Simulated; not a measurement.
# V_Al-V_O in Al2O3 (R-3c), charge 0

How does the lattice of Al2O3 (R-3c) respond to V_Al-V_O at charge 0, and which states lie at the filling edge? The model is a cell of 80 host atoms with 1 Al and 1 O taken out.

Method: plane-wave PAW DFT, PBEsol; relaxation and single points of a defect supercell.

**1. The structure**

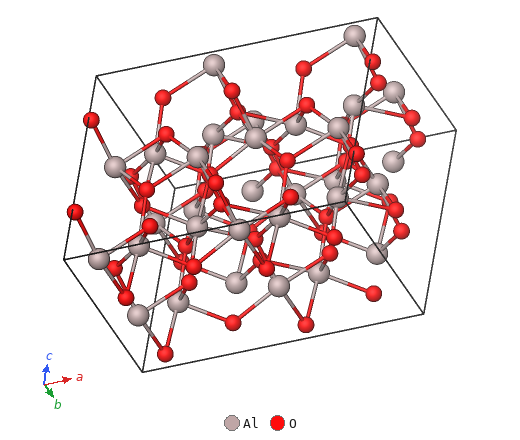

Start, viewed from a free direction; aluminium light grey, oxygen red. Some periodic images of atoms are drawn too.

The cell holds 78 atoms: 31 Al and 47 O. Cell: a = 10.278 Å, b = 10.278 Å, c = 10.278 Å, α = 55.3°, β = 55.3°, γ = 55.3°. It derives from Al2O3 (space group R-3c). Nearest the centre at fractional (0.526, 0.352, 0.449): O17 at 2.13 Å, O46 at 2.19 Å, Al51 at 2.24 Å, O19 at 2.24 Å, O25 at 2.24 Å, Al40 at 2.47 Å, Al52 at 2.69 Å, O15 at 2.75 Å.

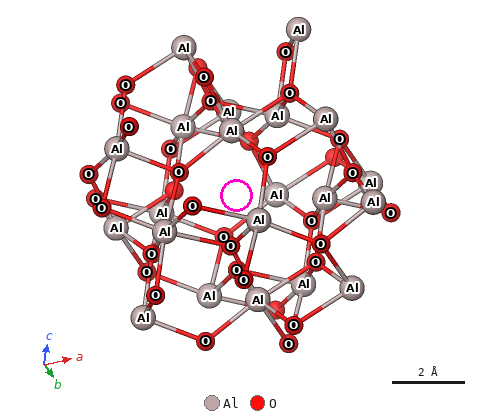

The atoms within 5 Å of the centre. A ring marks the centre wherever it is empty.

Screening for the image-charge correction: ε∞ = (3.29, 3.29, 3.26), ε0 = (9.66, 9.66, 11.75), from a response run on this crystal (DFPT, PBEsol) at that run's own cell.

The cell's shortest repeat is 9.5 Å.

Spin is on, and the cell's moment is fixed at 1 μB.

**2. Relaxation, PBEsol**

Each atom starts 0.05 Å or so off its site in a random direction. Forces are taken at one point at (¼, ¼, ¼). The electron count is odd, so at least one spin is unpaired; this run locks the moment at 1 μB.

Input file q0_M1.relax/input.yaml:

```yaml
crystal:
  lattice:
    - [4.77330533, 2.75586912, 8.67524507]
    - [-4.77330533, 2.75586912, 8.67524507]
    - [0.0, -5.51173823, 8.67524507]
  atoms:
    - { symbol: Al, position: [0.3239766, 0.3239766, 0.3239766] }
    - { symbol: Al, position: [0.0739766, 0.0739766, 0.0739766] }
    - { symbol: Al, position: [0.1760234, 0.1760234, 0.1760234] }
    - { symbol: O, position: [0.22208415, 0.02791585, 0.375] }
    - { symbol: O, position: [0.47208415, 0.125, 0.27791585] }
    - { symbol: O, position: [0.02791585, 0.375, 0.22208415] }
    - { symbol: O, position: [0.375, 0.22208415, 0.02791585] }
    - { symbol: O, position: [0.125, 0.27791585, 0.47208415] }
    - { symbol: O, position: [0.27791585, 0.47208415, 0.125] }
    - { symbol: Al, position: [0.3239766, 0.3239766, 0.8239766] }
    - { symbol: Al, position: [0.4260234, 0.4260234, 0.9260234] }
    - { symbol: Al, position: [0.0739766, 0.0739766, 0.5739766] }
    - { symbol: Al, position: [0.1760234, 0.1760234, 0.6760234] }
    - { symbol: O, position: [0.22208415, 0.02791585, 0.875] }
    - { symbol: O, position: [0.47208415, 0.125, 0.77791585] }
    - { symbol: O, position: [0.02791585, 0.375, 0.72208415] }
    - { symbol: O, position: [0.375, 0.22208415, 0.52791585] }
    - { symbol: O, position: [0.125, 0.27791585, 0.97208415] }
    - { symbol: O, position: [0.27791585, 0.47208415, 0.625] }
    - { symbol: Al, position: [0.3239766, 0.8239766, 0.3239766] }
    - { symbol: Al, position: [0.4260234, 0.9260234, 0.4260234] }
    - { symbol: Al, position: [0.0739766, 0.5739766, 0.0739766] }
    - { symbol: Al, position: [0.1760234, 0.6760234, 0.1760234] }
    - { symbol: O, position: [0.22208415, 0.52791585, 0.375] }
    - { symbol: O, position: [0.47208415, 0.625, 0.27791585] }
    - { symbol: O, position: [0.02791585, 0.875, 0.22208415] }
    - { symbol: O, position: [0.375, 0.72208415, 0.02791585] }
    - { symbol: O, position: [0.125, 0.77791585, 0.47208415] }
    - { symbol: O, position: [0.27791585, 0.97208415, 0.125] }
    - { symbol: Al, position: [0.3239766, 0.8239766, 0.8239766] }
    - { symbol: Al, position: [0.4260234, 0.9260234, 0.9260234] }
    - { symbol: Al, position: [0.0739766, 0.5739766, 0.5739766] }
    - { symbol: Al, position: [0.1760234, 0.6760234, 0.6760234] }
    - { symbol: O, position: [0.22208415, 0.52791585, 0.875] }
    - { symbol: O, position: [0.47208415, 0.625, 0.77791585] }
    - { symbol: O, position: [0.02791585, 0.875, 0.72208415] }
    - { symbol: O, position: [0.375, 0.72208415, 0.52791585] }
    - { symbol: O, position: [0.125, 0.77791585, 0.97208415] }
    - { symbol: O, position: [0.27791585, 0.97208415, 0.625] }
    - { symbol: Al, position: [0.8239766, 0.3239766, 0.3239766] }
    - { symbol: Al, position: [0.9260234, 0.4260234, 0.4260234] }
    - { symbol: Al, position: [0.5739766, 0.0739766, 0.0739766] }
    - { symbol: Al, position: [0.6760234, 0.1760234, 0.1760234] }
    - { symbol: O, position: [0.72208415, 0.02791585, 0.375] }
    - { symbol: O, position: [0.97208415, 0.125, 0.27791585] }
    - { symbol: O, position: [0.52791585, 0.375, 0.22208415] }
    - { symbol: O, position: [0.875, 0.22208415, 0.02791585] }
    - { symbol: O, position: [0.77791585, 0.47208415, 0.125] }
    - { symbol: Al, position: [0.8239766, 0.3239766, 0.8239766] }
    - { symbol: Al, position: [0.9260234, 0.4260234, 0.9260234] }
    - { symbol: Al, position: [0.5739766, 0.0739766, 0.5739766] }
    - { symbol: Al, position: [0.6760234, 0.1760234, 0.6760234] }
    - { symbol: O, position: [0.72208415, 0.02791585, 0.875] }
    - { symbol: O, position: [0.97208415, 0.125, 0.77791585] }
    - { symbol: O, position: [0.52791585, 0.375, 0.72208415] }
    - { symbol: O, position: [0.875, 0.22208415, 0.52791585] }
    - { symbol: O, position: [0.625, 0.27791585, 0.97208415] }
    - { symbol: O, position: [0.77791585, 0.47208415, 0.625] }
    - { symbol: Al, position: [0.8239766, 0.8239766, 0.3239766] }
    - { symbol: Al, position: [0.9260234, 0.9260234, 0.4260234] }
    - { symbol: Al, position: [0.5739766, 0.5739766, 0.0739766] }
    - { symbol: Al, position: [0.6760234, 0.6760234, 0.1760234] }
    - { symbol: O, position: [0.72208415, 0.52791585, 0.375] }
    - { symbol: O, position: [0.97208415, 0.625, 0.27791585] }
    - { symbol: O, position: [0.52791585, 0.875, 0.22208415] }
    - { symbol: O, position: [0.875, 0.72208415, 0.02791585] }
    - { symbol: O, position: [0.625, 0.77791585, 0.47208415] }
    - { symbol: O, position: [0.77791585, 0.97208415, 0.125] }
    - { symbol: Al, position: [0.8239766, 0.8239766, 0.8239766] }
    - { symbol: Al, position: [0.9260234, 0.9260234, 0.9260234] }
    - { symbol: Al, position: [0.5739766, 0.5739766, 0.5739766] }
    - { symbol: Al, position: [0.6760234, 0.6760234, 0.6760234] }
    - { symbol: O, position: [0.72208415, 0.52791585, 0.875] }
    - { symbol: O, position: [0.97208415, 0.625, 0.77791585] }
    - { symbol: O, position: [0.52791585, 0.875, 0.72208415] }
    - { symbol: O, position: [0.875, 0.72208415, 0.52791585] }
    - { symbol: O, position: [0.625, 0.77791585, 0.97208415] }
    - { symbol: O, position: [0.77791585, 0.97208415, 0.625] }
  host:
    repeats: [2, 2, 2]
    atoms:
      - { symbol: Al, position: [0.6479532, 0.6479532, 0.6479532] }
      - { symbol: Al, position: [0.8520468, 0.8520468, 0.8520468] }
      # ... 8 more atoms of the perfect host
basis:
  ecutwfc: 420
  xc_grid: 2
hamiltonian:
  xc: pbesol
  pseudopotentials: { kind: paw, paw: { folder: soft_1 }, xc_functional: pbe }
kpoints:
  mp_grid: { grid: [1, 1, 1], shift: [0.25, 0.25, 0.25] }
magnetization:
  spin_polarized: true
  initial_magnetization: 1
  spin_locking: { lock_magnetization: hard }
scf:
  occupations: { method: fixed }
  max_iter: 80
output:
  forces: true
  charged_corrections:
    epsilon: [3.29, 3.29, 3.26]
    static_epsilon: [9.66, 9.66, 11.75]
    defect_position: [0.525512, 0.35197, 0.449054]
relax:
  f_tol: 0.02
  max_steps: 80
  random_displacement: { amplitude: 0.05, seed: 6139 }
checkpoint:
  write: "../q0_M1.relax.run"
  compress: false
  write_wavefunctions: true
  write_every: 100000
```

Run with:

```bash
$ dft run input.yaml --threads 4 --pin off --max-ram 7536MiB --backend cpu --events-out ev --progress --plain --runs-dir out
```

Numbers of over 12 decimals in the logs are rounded to 6 here.

The log of the run:

```text
[... repeated set-up lines and file paths are left out, and long positions are rounded to six places ...]
Engine: dft, aarch64-unknown-linux-gnu
Pseudopotentials: kind: paw
Pseudopotential: Al, paw, valence charge 3, recommended cutoff 420 eV (normal), soft_1/Al.paw
Pseudopotential: O, paw, valence charge 6, recommended cutoff 420 eV (normal), soft_1/O.paw
Functional definition: PBEsol
  exchange = pbesol_x
  correlation = pbesol_c
Crystal: 78 atoms, lattice volume = 684.717 Å³
Basis set: ecut = 420 eV, 13355 PW (Γ), exchange–correlation on 144×144×144 points (8 copies of the dense FFT grid, shifted against one another)
Bands: 266, of which v1, the nominal top of the filled ones, is band 188 counted from 1 (187 counted from 0)
Symmetry: 1 space group operations
k-points: 1
Non-local potential: Al, projectors of the file, l = 0: 2, l = 1: 2, l = 2: 1
Non-local potential: O, projectors of the file, l = 0: 2, l = 1: 2, l = 2: 1
PAW form: soft (Blöchl's): semilocal exchange-correlation on the pseudo side does not see the compensation charge
PAW frozen core: Al, regenerated for the run's functional, and the local potential with it (the file was generated under x = pbe(κ = 0.804, μ = 0.219515), c = pbe(β = 0.066725))
PAW frozen core: O, regenerated for the run's functional, and the local potential with it (the file was generated under x = pbe(κ = 0.804, μ = 0.219515), c = pbe(β = 0.066725))
PAW one-centre angular grid: Al, 110 points (default); XC on 64 Gauss nodes
PAW one-centre angular grid: O, 110 points (default); XC on 64 Gauss nodes
Initial density: superposition of atomic densities (chi_scale 0.1, normalization cell, long waves kept (reshape's long-wave potential 0.19 eV rms))
Starting moments: Σ|m| = 1 μB on 78 of 78 sites
Initial wavefunctions: pseudopotential atomic-orbital guess
Functional: x = pbesol(κ = 0.804, μ = 0.123457), c = pbesol(β = 0.046)
SCF iter   1: F=—  HF=-42757.210584 eV  |F-HF|=—  |Δ(HF+E_count)|=         —  Δρ=6.12e-2 (↑5.91e-2 ↓6.12e-2)  dr2=9.56e1  dr2_m=7.60e-1  M=1.000 μB ∫|m|=1.022 μB  β_m=0.30  ethr=3.10e-3  ⟨swp⟩=5.0  Hψ=1600  notcnv=0  defer=152
preconditioner: auto → Resta (q_TF=auto, 2.468 Å⁻¹)  ε∞=3.3  [insulator: Δε(μ)=0.216 eV  Ē_g=18.000 eV  n_scr=174 (ndim 8)  ℏωp=27.5 eV  f_vac=0.000  ε∞_Penn≈3.3]
spin=Collinear: Resta preconditioning applied to the charge; magnetization (m = ρ↑ − ρ↓) channel mixes plain (no charge-response kernel on spin).
SCF iter   2: F=—  HF=-42737.590538 eV  |F-HF|=—  |Δ(HF+E_count)|=    1.96e1  Δρ=3.28e-2 (↑2.90e-2 ↓3.28e-2)  dr2=2.66e1  dr2_m=4.05e-1  M=1.000 μB ∫|m|=1.052 μB  β_m=0.41  ethr=3.10e-3  ⟨swp⟩=3.0  Hψ=910  notcnv=0  defer=153
SCF iter   3: F=—  HF=-42733.444445 eV  |F-HF|=—  |Δ(HF+E_count)|=    4.15e0  Δρ=3.17e-2 (↑3.07e-2 ↓3.17e-2)  dr2=2.94e1  dr2_m=2.20e-1  M=1.000 μB ∫|m|=1.088 μB  β_m=0.34  ethr=3.10e-3  ⟨swp⟩=3.5  Hψ=773  notcnv=0  defer=152
SCF iter   4: F=—  HF=-42731.305954 eV  |F-HF|=—  |Δ(HF+E_count)|=    2.14e0  Δρ=1.99e-2 (↑1.33e-2 ↓1.99e-2)  dr2=5.85e0  dr2_m=2.95e-1  M=1.000 μB ∫|m|=1.084 μB  β_m=0.41  ethr=3.10e-3  ⟨swp⟩=2.0  Hψ=843  notcnv=0  defer=152
SCF iter   5: F=—  HF=-42731.069521 eV  |F-HF|=—  |Δ(HF+E_count)|=   2.36e-1  Δρ=1.85e-2 (↑9.03e-3 ↓1.85e-2)  dr2=4.81e0  dr2_m=3.14e-1  M=1.000 μB ∫|m|=1.108 μB  β_m=0.37  ethr=1.56e-3  ⟨swp⟩=2.5  Hψ=759  notcnv=0  defer=153
SCF iter   6: F=—  HF=-42730.545719 eV  |F-HF|=—  |Δ(HF+E_count)|=   5.24e-1  Δρ=8.30e-3 (↑4.02e-3 ↓8.30e-3)  dr2=8.32e-1  dr2_m=9.11e-2  M=1.000 μB ∫|m|=1.089 μB  β_m=0.42  ethr=1.28e-3  ⟨swp⟩=2.0  Hψ=620  notcnv=0  defer=153
SCF iter   7: F=—  HF=-42730.535291 eV  |F-HF|=—  |Δ(HF+E_count)|=   1.04e-2  Δρ=1.62e-2 (↑2.73e-3 ↓1.62e-2)  dr2=1.82e0  dr2_m=4.86e-1  M=1.000 μB ∫|m|=1.111 μB  β_m=0.58  ethr=2.22e-4  ⟨swp⟩=2.0  Hψ=679  notcnv=0  defer=153  recentre
SCF iter   8: F=—  HF=-42730.583002 eV  |F-HF|=—  |Δ(HF+E_count)|=   4.77e-2  Δρ=1.07e-2 (↑2.68e-3 ↓1.07e-2)  dr2=1.18e0  dr2_m=1.50e-1  M=1.000 μB ∫|m|=1.164 μB  β_m=0.48  ethr=2.22e-4  ⟨swp⟩=2.5  Hψ=843  notcnv=0  defer=153
SCF iter   9: F=—  HF=-42730.563794 eV  |F-HF|=—  |Δ(HF+E_count)|=   1.92e-2  Δρ=1.35e-2 (↑1.22e-3 ↓1.35e-2)  dr2=1.46e0  dr2_m=3.12e-1  M=1.000 μB ∫|m|=1.118 μB  β_m=0.48  ethr=2.22e-4  ⟨swp⟩=2.0  Hψ=678  notcnv=0  defer=153
SCF iter  10: F=—  HF=-42730.549006 eV  |F-HF|=—  |Δ(HF+E_count)|=   1.48e-2  Δρ=9.29e-3 (↑5.12e-4 ↓9.29e-3)  dr2=7.64e-1  dr2_m=1.35e-1  M=1.000 μB ∫|m|=1.158 μB  β_m=0.57  ethr=2.22e-4  ⟨swp⟩=2.0  Hψ=391  notcnv=0  defer=153
SCF iter  11: F=—  HF=-42730.535980 eV  |F-HF|=—  |Δ(HF+E_count)|=   1.30e-2  Δρ=1.83e-3 (↑5.38e-4 ↓1.83e-3)  dr2=2.73e-2  dr2_m=6.76e-3  M=1.000 μB ∫|m|=1.226 μB  β_m=0.66  ethr=2.04e-4  ⟨swp⟩=2.0  Hψ=472  notcnv=0  defer=150
SCF iter  12: F=—  HF=-42730.540600 eV  |F-HF|=—  |Δ(HF+E_count)|=   4.62e-3  Δρ=6.19e-3 (↑1.82e-4 ↓6.19e-3)  dr2=3.33e-1  dr2_m=6.00e-2  M=1.000 μB ∫|m|=1.262 μB  β_m=0.66  ethr=7.27e-6  ⟨swp⟩=2.0  Hψ=622  notcnv=0  defer=153
SCF iter  13: F=—  HF=-42730.538276 eV  |F-HF|=—  |Δ(HF+E_count)|=   2.32e-3  Δρ=3.59e-3 (↑3.83e-4 ↓3.59e-3)  dr2=1.17e-1  dr2_m=1.99e-2  M=1.000 μB ∫|m|=1.210 μB  β_m=0.47  ethr=7.27e-6  ⟨swp⟩=2.0  Hψ=677  notcnv=0  defer=153
[...]
SCF iter  23: F=-42730.537242 eV  HF=-42730.537242 eV  |F-HF|=6.48e-9  |Δ(HF+E_count)|=   1.29e-8  Δρ=2.05e-6 (↑1.35e-6 ↓2.05e-6)  dr2=2.07e-8  dr2_m=1.35e-8  M=1.000 μB ∫|m|=1.294 μB  ethr=2.92e-10  ⟨swp⟩=2.0  Hψ=830  notcnv=0
SCF 1 converged in 23 iterations: F = -42730.537242 eV  dr2 = 2.07e-8
  greatest PAW one-centre occupation: 0.864 electrons in one spin orbital (limit 2), on the O atom at site 23 (counted from 0), in its partial waves of l = 0
relax step   1: F+E_penalty+E_count = -42730.53724202 eV  Δ(F+E_penalty+E_count) = +0.000e0 eV  max|allowed force component| = 4.332e0 eV/Å  Δτ_max = 0.0000 Å  (23 SCF iters, dr2 threshold 1.00e-5 eV, accepted)
[...]
relax step   2: F+E_penalty+E_count = -42733.73149860 eV  Δ(F+E_penalty+E_count) = -3.194e0 eV  max|allowed force component| = 2.386e0 eV/Å  Δτ_max = 0.1443 Å  (17 SCF iters, dr2 threshold 1.00e-4 eV, accepted)
relax step   3: F+E_penalty+E_count = -42735.40053897 eV  Δ(F+E_penalty+E_count) = -1.669e0 eV  max|allowed force component| = 6.851e-1 eV/Å  Δτ_max = 0.2000 Å  (14 SCF iters, dr2 threshold 1.00e-4 eV, accepted)
relax step   4: F+E_penalty+E_count = -42735.60050066 eV  Δ(F+E_penalty+E_count) = -2.000e-1 eV  max|allowed force component| = 2.961e-1 eV/Å  Δτ_max = 0.0981 Å  (13 SCF iters, dr2 threshold 3.87e-5 eV, accepted)
relax step   5: F+E_penalty+E_count = -42735.62552199 eV  Δ(F+E_penalty+E_count) = -2.502e-2 eV  max|allowed force component| = 7.453e-2 eV/Å  Δτ_max = 0.0199 Å  (14 SCF iters, dr2 threshold 7.23e-6 eV, accepted)
relax step   6: F+E_penalty+E_count = -42735.62758186 eV  Δ(F+E_penalty+E_count) = -2.060e-3 eV  max|allowed force component| = 3.246e-2 eV/Å  Δτ_max = 0.0043 Å  (13 SCF iters, accepted)
[...]
relax step   7: F+E_penalty+E_count = -42735.62795289 eV  Δ(F+E_penalty+E_count) = -3.710e-4 eV  max|allowed force component| = 1.166e-2 eV/Å  Δτ_max = 0.0023 Å  (12 SCF iters, accepted)
NSCF: frozen V_eff on 1 k-points
the band table was solved once a step of the walk had ended and its energy, with any forces and stress, was formed, with the checks that follow a solve (2803 applications of the Hamiltonian). They found nothing against the state; [...]
SCF converged after 12 iterations
Stability checked in part: among states of this total moment the steps that led to this state did not find it unstable. No probe was made; neither looks for a lower state of another moment (fixed_total_moment; see scf.lower_state_search)
Magnetization: 1.0000 μB (188.0000 up, 187.0000 down)
Absolute magnetization: 1.0898 μB (∫|ρ↑−ρ↓|, with the PAW one-centre terms)
Spin contamination: 0.0016 ħ² per cell (⟨S²⟩ above its minimum at these occupations)
Per-site moments (μB) at R_I (Å): [(-0.00041052, 0.764558), (-6.084951492293789e-5, 0.760761), (-2.8971259747106748e-6, 0.758411), [... 75 left out ...]
Free energy (F): -42735.627953 eV
Harris-Foulkes:  -42735.627953 eV  (|F-HF|=9.24e-10)
Internal energy: -42735.627953 eV  (E = F + TS)
E sigma→0 (E₀):  -42735.627953 eV
Fermi energy:    7.626407 (↑ 7.492661, ↓ 7.626407) eV
--- Per-component energies (eV) ---
  E_band       = 305.252288
  E_kinetic    = 8885.481489
  E_local      = -16162.840081  (includes V_loc(G=0)·N_el)
  E_nonlocal   = 2768.467779
  E_hartree    = 6138.203982
  E_xc         = -4564.899633
  E_vxc        = -5284.642669  (∫ρ·V_xc dr)
  E_paw        = -21564.443974  (= ΣΔE_a)
  E_vpaw       = -2177.659328  (= ΣTr[D̂ρ^β])
  E_aug_tail   = 0.037163  (compensation charges beyond the density's cutoff)
  E_ewald      = -18237.886521
  E_core_change = 2.251843  (= ΣΔE_core)
  E_smearing   = -0.000000  (= −TS)
  E_closure    = 0.000000  (closes the sum)
  Σ components = -42735.627953   (vs F -42735.627953, Δ=0.00e0)
--- Forces (eV/Å), atoms counted from 1 ---
  atom   1  Al    -0.00721635     0.00271529     0.00976726
  atom   2  Al     0.00042762    -0.00083079    -0.00219988
  [... 12 atoms left out ...]
  atom  15  O      0.00141014    -0.00243328     0.00186681
  [... 1 atom left out ...]
  atom  17  O     -0.00017254    -0.00225868     0.00072598
  [... 1 atom left out ...]
  atom  19  O     -0.00325180    -0.00045054     0.00064012
  [... 4 atoms left out ...]
  atom  24  O      0.00450169     0.00505545    -0.00176738
  atom  25  O     -0.00264421    -0.00362305    -0.00021436
  [... 14 atoms left out ...]
  atom  40  Al    -0.00075243    -0.00011198     0.00241153
  [... 5 atoms left out ...]
  atom  46  O      0.00437453    -0.00265465     0.00044348
  [... 1 atom left out ...]
  atom  48  O     -0.00481366     0.00248058    -0.00152883
  [... 2 atoms left out ...]
  atom  51  Al    -0.00077614     0.00017643    -0.00388884
  atom  52  Al     0.00156344     0.00184612    -0.00184435
  [... 26 atoms left out ...]
  max |Σ_I F_I| component: 6.98e-7 eV/Å
--- Band table (eV) ---
  k-point 0 ↑: bands = ["-11.9591", "-11.4405", "-11.1653", "-11.0057", [... 258 left out ...] "20.0761", "20.1131", "20.1440", "20.1709"]
  k-point 0 ↓: bands = ["-11.9462", "-11.4289", "-11.1595", "-10.9962", [... 258 left out ...] "20.0854", "20.1207", "20.1532", "20.1772"]
--- Relaxed structure (7 steps of the walk, 7 accepted, 0 SCFs on fresh bases) ---
  F+E_penalty+E_count = -42735.62795289 eV   max|allowed force component| = 1.166e-2 eV/Å
  atoms:
    - { symbol: Al, position: [0.332379, 0.331068, 0.331527] }
    - { symbol: Al, position: [0.073709, 0.075332, 0.072290] }
    [... 12 atoms left out ...]
    - { symbol: O, position: [0.476821, 0.130118, 0.765764] }
    [... 1 atom left out ...]
    - { symbol: O, position: [0.373290, 0.207625, 0.533880] }
    [... 1 atom left out ...]
    - { symbol: O, position: [0.261736, 0.479228, 0.637418] }
    [... 4 atoms left out ...]
    - { symbol: O, position: [0.206964, 0.532191, 0.371424] }
    - { symbol: O, position: [0.476357, 0.641004, 0.261514] }
    [... 14 atoms left out ...]
    - { symbol: Al, position: [0.850194, 0.333337, 0.303953] }
    [... 5 atoms left out ...]
    - { symbol: O, position: [0.534436, 0.368819, 0.213921] }
    [... 1 atom left out ...]
    - { symbol: O, position: [0.780518, 0.469363, 0.125621] }
    [... 2 atoms left out ...]
    - { symbol: Al, position: [0.559862, 0.063486, 0.581059] }
    - { symbol: Al, position: [0.679428, 0.166703, 0.693626] }
    [... 26 atoms left out ...]
```

Run time: 2.5 min. Hardware: 4 threads of Arm Neoverse V2, shared host; peak memory 2.2 GiB.

(Part 1 of 2 ends here.)

[Logs are printed without paths, hosts, clocks, repeated set-up lines and the standing remarks that a program may print on its own settings, such as how far it seeks lower states.]

[Hosts, paths, dates, database ids (printed as entryN), source tags and the programs' standing remarks are cut or masked in the printed files.]

[A defect's name tells the site on which it was built; relaxed atoms can leave that site.]

[For some hosts the program warned that the k-mesh of the response run may be too coarse for force constants and the static dielectric constant; such warnings are not shown here.]
